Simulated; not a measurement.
**CH₃BSTe: single points with varied inputs**

How do the results and run time of CH₃BSTe respond when the settings are drawn wide?

The runs use an electronic-structure code, Gaussian basis; the settings change from run to run.

### 1 The geometry

The structure was relaxed beforehand with PBE0-D4 in a triple-zeta def2 set. Te takes a core potential in def2 sets; no spin-orbit term is included.

SMILES `[TeH]B1CS1`, 7 atoms, charge 0, spin multiplicity 1.

Atoms are counted from 1 here; the program's logs count them from 0.

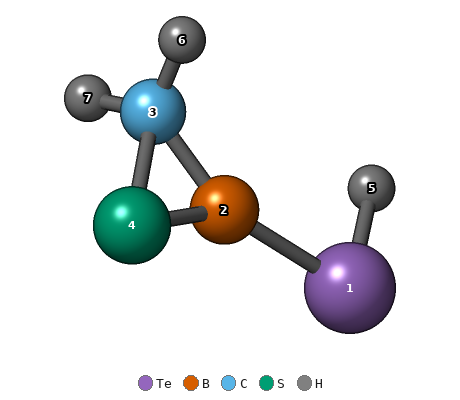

The geometry (tellurium purple, boron orange, carbon blue, sulfur teal, hydrogen grey); atoms are numbered from 1 in the order of the file.

Geometry (Å):

```tsv
atom	x (Å)	y (Å)	z (Å)
Te1	-2.0438	0.6778	-1.0789
B2	-0.3648	-0.3487	-0.3439
C3	0.9314	-0.3330	0.4712
S4	0.4066	-1.9176	-0.3431
H5	-1.6135	2.1139	-0.3695
H6	1.8399	0.0991	0.0619
H7	0.9054	-0.3595	1.5567
```

### 2 wB97/def2-SVPD

This run has unrestricted orbitals, atoms shaken by 0.15 Å, a point charge of -1.00 e beside it, high accuracy.

The input, in.yaml:

```yaml
crystal:
  periodic: [false, false, false]
  atoms:
    - {symbol: Te, position_ang: [-1.974892, 1.037608, -0.888521]}
    - {symbol: B, position_ang: [-0.173465, -0.335445, -0.180949]}
    - {symbol: C, position_ang: [0.939087, -0.371737, 0.231985]}
    - {symbol: S, position_ang: [0.326569, -2.251736, -0.370438]}
    - {symbol: H, position_ang: [-1.669370, 2.075926, -0.454245]}
    - {symbol: H, position_ang: [1.696208, 0.113973, 0.180648]}
    - {symbol: H, position_ang: [0.594070, -0.505000, 1.589445]}
basis:
  gaussian: {orbitals: def2-SVPD, point_charges: [{charge: -1.00, position_ang: [6.118, 0.664, -0.138]}]}
magnetization: {spin_polarized: true, initial_magnetization: 0}
hamiltonian: {xc: {name: wB97}}
accuracy: high
```

On the command line:

```console
dft run in.yaml --threads 2 --pin off --events-out ev --progress --plain --max-ram 4352MiB
```

The log of the run:

```text
Functional definition: wB97
  name "wB97"
  cite "Chai & Head-Gordon, J. Chem. Phys. 128, 084106 (2008) doi:10.1063/1.2834918"
  cite "Becke, J. Chem. Phys. 107, 8554 (1997) doi:10.1063/1.475007"
  parameter omega = 0.4/bohr
  parameter cx1 = 1.13116
  parameter cx2 = -2.74915
  parameter cx3 = 12.0900
  parameter cx4 = -5.71642
  parameter css1 = -2.55352
  parameter css2 = 11.8926
  parameter css3 = -26.9452
  parameter css4 = 17.0927
  parameter cos1 = 3.99051
  parameter cos2 = -17.0066
  parameter cos3 = 1.07292
  parameter cos4 = 8.88211
  # The coefficients of nought are those of the uniform gas.
  exchange = spin_sum(e_x_unif_sr(omega)*poly(b97_u_x, 1, cx1, cx2, cx3, cx4)) + exact_x_lr(omega)
  correlation = spin_sum(e_c_pw_same_spin*poly(b97_u_same, 1, css1, css2, css3, css4))
      + integral(e_c_pw_opposite_spin*poly(b97_u_opposite, 1, cos1, cos2, cos3, cos4))
2596 factors; integrals over basis functions are off by at most 3.5e-9 eV
822 factors; integrals over basis functions are off by at most 2.3e-9 eV
mean field evaluation 1: about -19874.2297 eV, gradient 1.9e1 eV
mean field evaluation 2: about -19875.6258 eV, gradient 1.1e1 eV
mean field evaluation 4: about -19876.2160 eV, gradient 1.1e0 eV
mean field evaluation 8: about -19876.2335 eV, gradient 2.2e-2 eV
mean field evaluation 16: about -19876.2335 eV, gradient 1.6e-4 eV
mean field -19876.23353750 eV, -730.4381099081 hartree, gradient 6.2e-8 eV, S^2 0.000000; 0 other end points of the search recorded, 0 dependent functions left out
reference -19876.23353590 eV, -730.4381098492 hartree; 27, 27 occupied and 99, 99 virtual orbitals, 2596 factors
Total energy: -19876.23353590 eV, -730.4381098492 hartree
```

Wall time 44 s (2 threads of Arm Neoverse V2, shared host); peak memory 1.2 GiB.

⟨S²⟩ 0.000.

### 3 wB97/def2-TZVPP

Set apart from the defaults: atoms shaken by 0.03 Å, finite nuclei.

The input, in.yaml:

```yaml
crystal:
  periodic: [false, false, false]
  atoms:
    - {symbol: Te, position_ang: [-2.011404, 0.638205, -1.084632]}
    - {symbol: B, position_ang: [-0.353490, -0.352353, -0.339709]}
    - {symbol: C, position_ang: [1.000659, -0.353767, 0.460694]}
    - {symbol: S, position_ang: [0.369308, -1.917222, -0.379650]}
    - {symbol: H, position_ang: [-1.669888, 2.101747, -0.324281]}
    - {symbol: H, position_ang: [1.834203, 0.109549, 0.056994]}
    - {symbol: H, position_ang: [0.880726, -0.383807, 1.476729]}
basis:
  gaussian: {orbitals: def2-TZVPP, nuclear_model: gaussian}
hamiltonian: {xc: {name: wB97}}
output: {forces: true}
```

The command is unchanged.

The log of the run:

```text
Functional definition: wB97
  name "wB97"
  cite "Chai & Head-Gordon, J. Chem. Phys. 128, 084106 (2008) doi:10.1063/1.2834918"
  cite "Becke, J. Chem. Phys. 107, 8554 (1997) doi:10.1063/1.475007"
  parameter omega = 0.4/bohr
  parameter cx1 = 1.13116
  parameter cx2 = -2.74915
  parameter cx3 = 12.0900
  parameter cx4 = -5.71642
  parameter css1 = -2.55352
  parameter css2 = 11.8926
  parameter css3 = -26.9452
  parameter css4 = 17.0927
  parameter cos1 = 3.99051
  parameter cos2 = -17.0066
  parameter cos3 = 1.07292
  parameter cos4 = 8.88211
  # The coefficients of nought are those of the uniform gas.
  exchange = spin_sum(e_x_unif_sr(omega)*poly(b97_u_x, 1, cx1, cx2, cx3, cx4)) + exact_x_lr(omega)
  correlation = spin_sum(e_c_pw_same_spin*poly(b97_u_same, 1, css1, css2, css3, css4))
      + integral(e_c_pw_opposite_spin*poly(b97_u_opposite, 1, cos1, cos2, cos3, cos4))
1196 factors; their error is unknown
358 factors; integrals over basis functions are off by at most 7.1e-5 eV
mean field evaluation 1: about -19890.3345 eV, gradient 2.9e1 eV
mean field evaluation 2: about -19891.4573 eV, gradient 2.2e1 eV
mean field evaluation 4: about -19892.6302 eV, gradient 1.5e0 eV
mean field evaluation 8: about -19892.6478 eV, gradient 4.9e-2 eV
mean field evaluation 16: about -19892.5115 eV, gradient 2.2e-4 eV
mean field -19892.51150162 eV, -731.0363140560 hartree, gradient 8.0e-5 eV, S^2 0.000000; 0 other end points of the search recorded, 0 dependent functions left out
the calculation of the forces begins
reference -19892.51149152 eV, -731.0363136848 hartree; 27, 27 occupied and 169, 169 virtual orbitals, 1196 factors
Total energy: -19892.51149152 eV, -731.0363136848 hartree
Atom 0 at    -2.011404     0.638205    -1.084632 Å, force    -0.385085     0.851867     0.110703 eV/Å
Atom 1 at    -0.353490    -0.352353    -0.339709 Å, force     0.812535     0.172509     0.333898 eV/Å
Atom 2 at     1.000659    -0.353767     0.460694 Å, force    -2.904730    -1.237358    -2.394433 eV/Å
Atom 3 at     0.369308    -1.917222    -0.379650 Å, force     0.759010     0.171682     0.366409 eV/Å
Atom 4 at    -1.669888     2.101747    -0.324281 Å, force    -0.104912    -0.493444    -0.286140 eV/Å
Atom 5 at     1.834203     0.109549     0.056994 Å, force     1.689185     0.637352    -0.712696 eV/Å
Atom 6 at     0.880726    -0.383807     1.476729 Å, force     0.133996    -0.102607     2.582260 eV/Å
Dipole moment:     0.016660     0.260894     0.093869 e Å
```

Wall time 8 s (2 threads of Arm Neoverse V2, shared host); peak memory 0.35 GiB.

Largest force 3.963 eV/Å, dipole 1.33 D.

### 4 wB97X-V/def2-TZVP

This run has charge -1, multiplicity 2.

The input, in.yaml:

```yaml
crystal:
  periodic: [false, false, false]
  atoms:
    - {symbol: Te, position_ang: [-2.043774, 0.677820, -1.078926]}
    - {symbol: B, position_ang: [-0.364825, -0.348748, -0.343901]}
    - {symbol: C, position_ang: [0.931415, -0.333044, 0.471196]}
    - {symbol: S, position_ang: [0.406575, -1.917649, -0.343097]}
    - {symbol: H, position_ang: [-1.613469, 2.113908, -0.369464]}
    - {symbol: H, position_ang: [1.839938, 0.099099, 0.061902]}
    - {symbol: H, position_ang: [0.905438, -0.359485, 1.556691]}
basis:
  gaussian: {orbitals: def2-TZVP}
total_charge: -1
magnetization: {spin_polarized: true, initial_magnetization: 1}
hamiltonian: {xc: {name: wB97X-V}}
```

Same command.

The log of the run:

```text
Functional definition: wB97X-V
  name "wB97X-V"
  cite "Mardirossian & Head-Gordon, Phys. Chem. Chem. Phys. 16, 9904 (2014) doi:10.1039/C3CP54374A"
  cite "Becke, J. Chem. Phys. 107, 8554 (1997) doi:10.1063/1.475007"
  cite "Vydrov & Van Voorhis, J. Chem. Phys. 133, 244103 (2010) doi:10.1063/1.3521275"
  parameter omega = 0.3/bohr
  parameter cx = 0.167
  parameter cx1 = 0.603
  parameter cx2 = 1.194
  parameter css0 = 0.556
  parameter css1 = -0.257
  parameter cos0 = 1.219
  parameter cos1 = -1.850
  parameter b = 6.0
  parameter c = 0.01
  exchange = spin_sum(e_x_unif_sr(omega)*poly(b97_u_x, 1 - cx, cx1, cx2)) + cx*exact_x_sr(omega) + exact_x_lr(omega)
  correlation = spin_sum(e_c_pw_same_spin*poly(b97_u_same, css0, css1))
      + integral(e_c_pw_opposite_spin*poly(b97_u_opposite, cos0, cos1)) + vv10(b, c)
1163 factors; their error is unknown
272 factors; integrals over basis functions are off by at most 2.5e-5 eV
mean field evaluation 1: about -19885.9666 eV, gradient 1.7e1 eV
mean field evaluation 2: about -19886.6080 eV, gradient 1.6e1 eV
mean field evaluation 4: about -19887.7778 eV, gradient 1.2e0 eV
mean field evaluation 8: about -19887.8123 eV, gradient 6.3e-1 eV
mean field evaluation 16: about -19888.7966 eV, gradient 8.9e-1 eV
mean field -19888.90452530 eV, -730.9037601212 hartree, gradient 4.5e-5 eV, S^2 0.756323; 4 other end points of the search recorded, 0 dependent functions left out
reference -19888.90452376 eV, -730.9037600646 hartree; 28, 27 occupied and 139, 140 virtual orbitals, 1163 factors
Total energy: -19888.90452376 eV, -730.9037600646 hartree
```

Run time: 21 s. Hardware: 2 threads of Arm Neoverse V2, shared host; peak memory 0.7 GiB.

⟨S²⟩ 0.756.

### 5 HSE06/ANO-RCC-VTZP

Options: atoms shaken by 0.03 Å, D4 dispersion.

The input, in.yaml:

```yaml
crystal:
  periodic: [false, false, false]
  atoms:
    - {symbol: Te, position_ang: [-2.070813, 0.654543, -1.109637]}
    - {symbol: B, position_ang: [-0.343618, -0.331713, -0.336538]}
    - {symbol: C, position_ang: [0.911320, -0.304897, 0.478916]}
    - {symbol: S, position_ang: [0.408526, -1.961279, -0.306461]}
    - {symbol: H, position_ang: [-1.614187, 2.137596, -0.379349]}
    - {symbol: H, position_ang: [1.831352, 0.120015, 0.080399]}
    - {symbol: H, position_ang: [0.889427, -0.346867, 1.497965]}
basis:
  gaussian: {orbitals: ANO-RCC-VTZP}
hamiltonian: {xc: {name: HSE06}, dispersion: d4}
```

The command is unchanged.

The log of the run:

```text
Functional definition: HSE06
  name "HSE06"
  cite "Heyd, Scuseria & Ernzerhof, J. Chem. Phys. 118, 8207 (2003) doi:10.1063/1.1564060"
  cite "Krukau, Vydrov, Izmaylov & Scuseria, J. Chem. Phys. 125, 224106 (2006) doi:10.1063/1.2404663"
  cite "Heyd & Scuseria, J. Chem. Phys. 120, 7274 (2004) doi:10.1063/1.1668634"
  cite "Ernzerhof & Perdew, J. Chem. Phys. 109, 3313 (1998) doi:10.1063/1.476928"
  cite "Perdew, Burke & Ernzerhof, Phys. Rev. Lett. 77, 3865 (1996) doi:10.1103/PhysRevLett.77.3865"
  parent pbe
  parameter a = 0.25
  parameter omega = 0.11/bohr
  # The whole range is PBE's own exchange, as in plane waves. The composition of these papers is wPBEh.
  exchange = pbe_x - a*pbe_x_sr(omega) + a*exact_x_sr(omega)
  correlation = pbe_c
1797 factors; their error is unknown
96 factors; integrals over basis functions are off by at most 2.7e-6 eV
mean field evaluation 1: about -197473.4176 eV, gradient 5.6e1 eV
mean field evaluation 2: about -197452.0794 eV, gradient 9.9e1 eV
mean field evaluation 4: about -197481.1750 eV, gradient 8.9e0 eV
mean field evaluation 8: about -197481.3548 eV, gradient 3.3e-1 eV
mean field evaluation 16: about -197481.5760 eV, gradient 2.2e-4 eV
mean field -197481.57598145 eV, -7257.3140594984 hartree, gradient 5.3e-5 eV, S^2 0.000000; 0 other end points of the search recorded, 0 dependent functions left out
reference -197481.57604336 eV, -7257.3140617735 hartree; 41, 41 occupied and 163, 163 virtual orbitals, 1797 factors
Total energy: -197481.73130805 eV, -7257.3197676455 hartree
Relativity: scalar
```

Run time: 9.5 s. Hardware: 2 threads of Arm Neoverse V2, shared host; peak memory 0.69 GiB.

### 6 BLYP/STO-3G

Set apart from the defaults: D3(BJ) with three-body dispersion, relativity set to scalar.

The input, in.yaml:

```yaml
crystal:
  periodic: [false, false, false]
  atoms:
    - {symbol: Te, position_ang: [-2.043774, 0.677820, -1.078926]}
    - {symbol: B, position_ang: [-0.364825, -0.348748, -0.343901]}
    - {symbol: C, position_ang: [0.931415, -0.333044, 0.471196]}
    - {symbol: S, position_ang: [0.406575, -1.917649, -0.343097]}
    - {symbol: H, position_ang: [-1.613469, 2.113908, -0.369464]}
    - {symbol: H, position_ang: [1.839938, 0.099099, 0.061902]}
    - {symbol: H, position_ang: [0.905438, -0.359485, 1.556691]}
basis:
  gaussian: {orbitals: STO-3G}
hamiltonian: {xc: {name: BLYP}, dispersion: d3bjatm, pseudopotentials: {relativity: scalar}}
output: {forces: true}
```

Launched as before.

The log of the run:

```text
Functional definition: BLYP
  name "BLYP"
  cite "Becke, Phys. Rev. A 38, 3098 (1988) doi:10.1103/PhysRevA.38.3098"
  cite "Lee, Yang & Parr, Phys. Rev. B 37, 785 (1988) doi:10.1103/PhysRevB.37.785"
  parameter beta = 0.0042
  parameter a = 0.04918
  parameter b = 0.132
  parameter c = 0.2533
  parameter d = 0.349
  exchange = b88_x(beta = beta)
  correlation = lyp_c(a = a, b = b, c = c, d = d)
559 factors; integrals over basis functions are off by at most 7.2e-5 eV
mean field evaluation 1: about -194012.3249 eV, gradient 9.1e0 eV
mean field evaluation 2: about -194011.8201 eV, gradient 1.4e1 eV
mean field evaluation 4: about -194012.6723 eV, gradient 1.6e0 eV
mean field evaluation 8: about -194012.6239 eV, gradient 4.8e-2 eV
mean field -194012.62394425 eV, -7129.8324234716 hartree, gradient 3.8e-5 eV, S^2 0.000000; 0 other end points of the search recorded, 0 dependent functions left out
the calculation of the forces begins
reference -194012.62419050 eV, -7129.8324325210 hartree; 41, 41 occupied and 8, 8 virtual orbitals, 559 factors
Total energy: -194013.04872698 eV, -7129.8480339487 hartree
Relativity: scalar
Atom 0 at    -2.043774     0.677820    -1.078926 Å, force     0.209251    -0.105385     0.098747 eV/Å
Atom 1 at    -0.364825    -0.348748    -0.343901 Å, force    -0.894781    -0.292187    -0.650072 eV/Å
Atom 2 at     0.931415    -0.333044     0.471196 Å, force     0.022989     0.028660     0.023264 eV/Å
Atom 3 at     0.406575    -1.917649    -0.343097 Å, force    -0.273246    -0.297872    -0.261730 eV/Å
Atom 4 at    -1.613469     2.113908    -0.369464 Å, force     0.013940     0.088209     0.035819 eV/Å
Atom 5 at     1.839938     0.099099     0.061902 Å, force     0.762234     0.437384    -0.105352 eV/Å
Atom 6 at     0.905438    -0.359485     1.556691 Å, force     0.159613     0.141190     0.859325 eV/Å
Dipole moment:     0.193285     0.063232     0.140264 e Å
```

Wall time 0.95 s (2 threads of Arm Neoverse V2, shared host).

Largest force 1.144 eV/Å, dipole 1.19 D.

[end of part 1 of 2]
